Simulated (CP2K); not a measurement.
# C3H5N (propanenitrile) at PBE/DZVP-MOLOPT-SR-GTH (core potential)

What is the energy change on altering one bond length of C3H5N (propanenitrile) at PBE/DZVP-MOLOPT-SR-GTH (core potential)? 

The results are computed with CP2K 2026.2.

1 further run of the same task is left out (set aside as unsound or not needed).

**What was measured.**

NIST CCCBDB quotes, for the gas: dipole moment 4.02 D.

How close the calculation comes is told below.

## 1. Starting point

The species is C3H5N (9 atoms), meant as a singlet with charge 0. As SMILES, `CCC#N`. The coordinates come from a PBE0-D4/def2-TZVP relaxation.

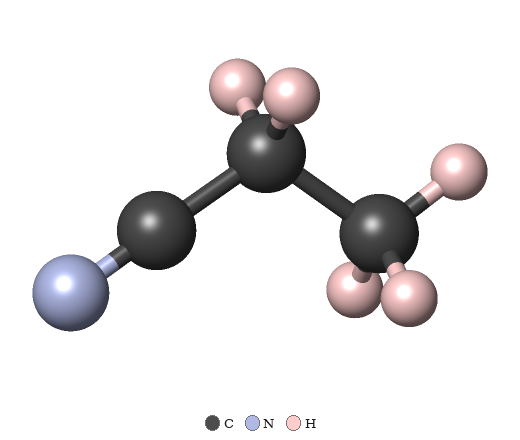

Viewed from a chosen angle; carbon dark grey, nitrogen light blue, hydrogen pink.

## 2. A single-point energy at PBE/DZVP-MOLOPT-SR-GTH (core potential)

File job.inp:

```
&GLOBAL
   PROJECT_NAME job
   RUN_TYPE ENERGY
   PRINT_LEVEL MEDIUM
&END GLOBAL

&FORCE_EVAL
   METHOD QUICKSTEP
   &DFT
      BASIS_SET_FILE_NAME BASIS_MOLOPT
      POTENTIAL_FILE_NAME GTH_POTENTIALS
      &QS
         METHOD GPW
         EPS_DEFAULT 1.0E-10
      &END QS
      &MGRID
         CUTOFF 400
         REL_CUTOFF 50
         NGRIDS 4
      &END MGRID
      &POISSON
         PERIODIC NONE
         POISSON_SOLVER MULTIPOLE
      &END POISSON
      &SCF
         SCF_GUESS ATOMIC
         EPS_SCF 1.0E-06
         MAX_SCF 150
         ADDED_MOS 3
         &DIAGONALIZATION
            ALGORITHM STANDARD
         &END DIAGONALIZATION
         &MIXING
            METHOD DIRECT_P_MIXING
            ALPHA 0.4
         &END MIXING
      &END SCF
      &XC
         &XC_FUNCTIONAL PBE
         &END XC_FUNCTIONAL
      &END XC
      &PRINT
         &MOMENTS
            PERIODIC F
            REFERENCE COM
            MAX_MOMENT 1
         &END MOMENTS
         &MO ON
            ENERGIES T
            OCCUPATION_NUMBERS T
            NDIGITS 6
            &EACH
               QS_SCF 0
            &END EACH
            ADD_LAST NUMERIC
         &END MO
         &HIRSHFELD OFF
         &END HIRSHFELD
      &END PRINT
   &END DFT
   &SUBSYS
      &CELL
         ABC 10.1 10.3 9.9
         PERIODIC NONE
      &END CELL
      &COORD
         C      4.335175     6.148170     4.464535
         C      4.624575     5.001790     5.428935
         C      5.722455     4.160680     4.977845
         N      6.592145     3.507490     4.605715
         H      4.063825     5.768990     3.478705
         H      3.507855     6.750340     4.842475
         H      5.207785     6.792510     4.352085
         H      3.742485     4.367160     5.552745
         H      4.879025     5.384740     6.421295
      &END COORD
      &KIND C
         BASIS_SET DZVP-MOLOPT-SR-GTH-q4
         POTENTIAL GTH-PBE-q4
      &END KIND
      &KIND N
         BASIS_SET DZVP-MOLOPT-SR-GTH-q5
         POTENTIAL GTH-PBE-q5
      &END KIND
      &KIND H
         BASIS_SET DZVP-MOLOPT-SR-GTH-q1
         POTENTIAL GTH-PBE-q1
      &END KIND
   &END SUBSYS
&END FORCE_EVAL
```

Command:

```console
$ OMP_NUM_THREADS=1 cp2k.psmp -i job.inp > job.out 2>&1
```

Output:

```text
CP2K| version string:                                       CP2K version 2026.2
[...]
 GLOBAL| Method name                                                        CP2K
[...]
 GLOBAL| Run type                                                         ENERGY
[...]
 DFT| Spin restricted Kohn-Sham (RKS) calculation                            RKS
 DFT| Multiplicity                                                             1
[...]
 DFT| Charge                                                                   0
[...]
 FUNCTIONAL| PBE:
 QS| Method:                                                                 GPW
[...]
 QS| Density cutoff [a.u.]:                                                200.0
[...]
 QS| Relative density cutoff [a.u.]:                                        25.0
[...]
                             - Atoms:                                          9
[...]
                             - Spherical basis functions:                     77
[...]
 Number of electrons:                                                         22
[...]
     1 P_Mix/Diag. 0.40E+00    1.2     0.95514689       -28.9355692346 -2.89E+01
[...]
    14 DIIS/Diag.  0.75E-06    1.2     0.00000058       -29.9616784717 -1.41E-12
  *** SCF run converged in    14 steps ***
[...]
  Overlap energy of the core charge distribution:               0.00000959579047
  Self energy of the core charge distribution:                -71.90801241438798
  Core Hamiltonian energy:                                     22.22117773701920
  Hartree energy:                                              29.21591938140458
  Exchange-correlation energy:                                 -9.49077277157603
  Total energy:                                               -29.96167847174976
[...]
                     Mulliken Population Analysis
 #  Atom  Element  Kind  Atomic population                           Net charge
       1     C        1          4.246680                             -0.246680
       2     C        1          4.183039                             -0.183039
       3     C        1          3.643266                              0.356734
       4     N        2          5.410754                             -0.410754
       5     H        3          0.908172                              0.091828
       6     H        3          0.909063                              0.090937
       7     H        3          0.908135                              0.091865
       8     H        3          0.895447                              0.104553
       9     H        3          0.895443                              0.104557
 # Total charge                             22.000000                 -0.000000
[...]
  Dipole moment [Debye]
    X= -0.3039787E+01 Y=  0.2476432E+01 Z=  0.1074113E+01  Total=      4.0653088
 ENERGY| Total FORCE_EVAL ( QS ) energy [hartree]            -29.961678471749757
[...]
```

It took 19 s on 1 thread of Arm Neoverse V1, shared host; peak memory 0.78 GiB.

## 3. The distorted shape at the same level

File mol.inp:

```
&GLOBAL
  PROJECT mol
  RUN_TYPE ENERGY
  PRINT_LEVEL MEDIUM
&END GLOBAL

&FORCE_EVAL
  METHOD Quickstep
  &DFT
    BASIS_SET_FILE_NAME BASIS_MOLOPT
    POTENTIAL_FILE_NAME GTH_POTENTIALS
    # Quickstep
    &QS
      METHOD GPW
      EPS_DEFAULT 1.0E-10
    &END QS
    # plane-wave cutoff in Ry
    &MGRID
      CUTOFF 400
      REL_CUTOFF 50
      NGRIDS 4
    &END MGRID
    # cluster boundary conditions
    &POISSON
      PERIODIC NONE
      POISSON_SOLVER MULTIPOLE
    &END POISSON
    # self-consistent field
    &SCF
      SCF_GUESS ATOMIC
      EPS_SCF 1.0E-06
      MAX_SCF 40
      &OT
        MINIMIZER DIIS
        PRECONDITIONER FULL_SINGLE_INVERSE
      &END OT
      &OUTER_SCF
        EPS_SCF 1.0E-06
        MAX_SCF 10
      &END OUTER_SCF
    &END SCF
    &XC
      &XC_FUNCTIONAL PBE
      &END XC_FUNCTIONAL
    &END XC
    &PRINT
      &MOMENTS
        PERIODIC F
        REFERENCE COM
        MAX_MOMENT 1
      &END MOMENTS
      &MO_CUBES
        NLUMO 1
        NHOMO -1
        WRITE_CUBE F
      &END MO_CUBES
      &HIRSHFELD OFF
      &END HIRSHFELD
    &END PRINT
  &END DFT
  &SUBSYS
    # vacuum box
    &CELL
      ABC 10.1 10.5 10.1
      PERIODIC NONE
    &END CELL
    &COORD
      C      4.313474     6.334131     4.492220
      C      4.646276     5.015830     5.601250
      C      5.744156     4.174720     5.150160
      N      6.613846     3.521529     4.778030
      H      4.042124     5.954950     3.506390
      H      3.486154     6.936300     4.870160
      H      5.186084     6.978470     4.379770
      H      3.764186     4.381200     5.725060
      H      4.900726     5.398780     6.593610
    &END COORD
    &KIND C
      BASIS_SET DZVP-MOLOPT-SR-GTH-q4
      POTENTIAL GTH-PBE-q4
    &END KIND
    &KIND N
      BASIS_SET DZVP-MOLOPT-SR-GTH-q5
      POTENTIAL GTH-PBE-q5
    &END KIND
    &KIND H
      BASIS_SET DZVP-MOLOPT-SR-GTH-q1
      POTENTIAL GTH-PBE-q1
    &END KIND
  &END SUBSYS
&END FORCE_EVAL
```

Command:

```console
$ OMP_NUM_THREADS=1 cp2k.psmp -i mol.inp -o mol.out
```

Output, cut to the lines that bear on the results:

```text
CP2K| version string:                                       CP2K version 2026.2
[...]
 GLOBAL| Method name                                                        CP2K
[...]
 GLOBAL| Run type                                                         ENERGY
[...]
 DFT| Spin restricted Kohn-Sham (RKS) calculation                            RKS
 DFT| Multiplicity                                                             1
[...]
 DFT| Charge                                                                   0
[...]
 FUNCTIONAL| PBE:
 QS| Method:                                                                 GPW
[...]
 QS| Density cutoff [a.u.]:                                                200.0
[...]
 QS| Relative density cutoff [a.u.]:                                        25.0
[...]
                             - Atoms:                                          9
[...]
                             - Spherical basis functions:                     77
[...]
 Number of electrons:                                                         22
[...]
     1 OT DIIS     0.80E-01    1.3     0.14345641       -26.7811583122 -2.68E+01
[...]
     7 OT DIIS     0.80E-01    1.3     0.00000057       -29.9468370581 -3.42E-10
  *** SCF run converged in     7 steps ***
[...]
  Overlap energy of the core charge distribution:               0.00000958624666
  Self energy of the core charge distribution:                -71.90801241438798
  Core Hamiltonian energy:                                     21.97459598475494
  Hartree energy:                                              29.40076849801564
  Exchange-correlation energy:                                 -9.41419871274355
  Total energy:                                               -29.94683705811428
[...]
                     Mulliken Population Analysis
 #  Atom  Element  Kind  Atomic population                           Net charge
       1     C        1          4.212403                             -0.212403
       2     C        1          4.202458                             -0.202458
       3     C        1          3.654604                              0.345396
       4     N        2          5.405588                             -0.405588
[...]
  Dipole moment [Debye]
    X= -0.3054410E+01 Y=  0.2573038E+01 Z=  0.9799991E+00  Total=      4.1122190
[...]
 HOMO - LUMO gap [eV] :    7.314321
 ENERGY| Total FORCE_EVAL ( QS ) energy [hartree]            -29.946837058114284
[...]
```

Wall time 63 s (1 thread of Arm Neoverse V1, shared host); peak memory 0.82 GiB.

## 4. Results

Level: PBE/DZVP-MOLOPT-SR-GTH (core potential).

| quantity | value |
| --- | --- |
| first shape: total energy | -29.96168 Eh |
| first shape: dipole moment | 4.07 D |
| first shape: HOMO energy | -7.88 eV |
| first shape: LUMO energy | 0.05 eV |
| first shape: HOMO–LUMO gap | 7.92 eV |
| distorted shape: total energy | -29.94684 Eh |
| distorted shape: dipole moment | 4.11 D |
| distorted shape: HOMO energy | -7.78 eV |
| distorted shape: LUMO energy | -0.47 eV |
| distorted shape: HOMO–LUMO gap | 7.31 eV |
| energy change with the C1–C2 bond stretched from 1.526 to 1.755 Å | 0.404 eV |

What this shows: With the C1–C2 bond stretched from 1.526 to 1.755 Å the energy rises by 0.40 eV (9.3 kcal/mol). The first shape isn't relaxed at this level, so the change isn't measured from a minimum. Experiment gives 4.02 D for the dipole moment (NIST CCCBDB), so the computed value is 0.05 D (1.1 %) too high.
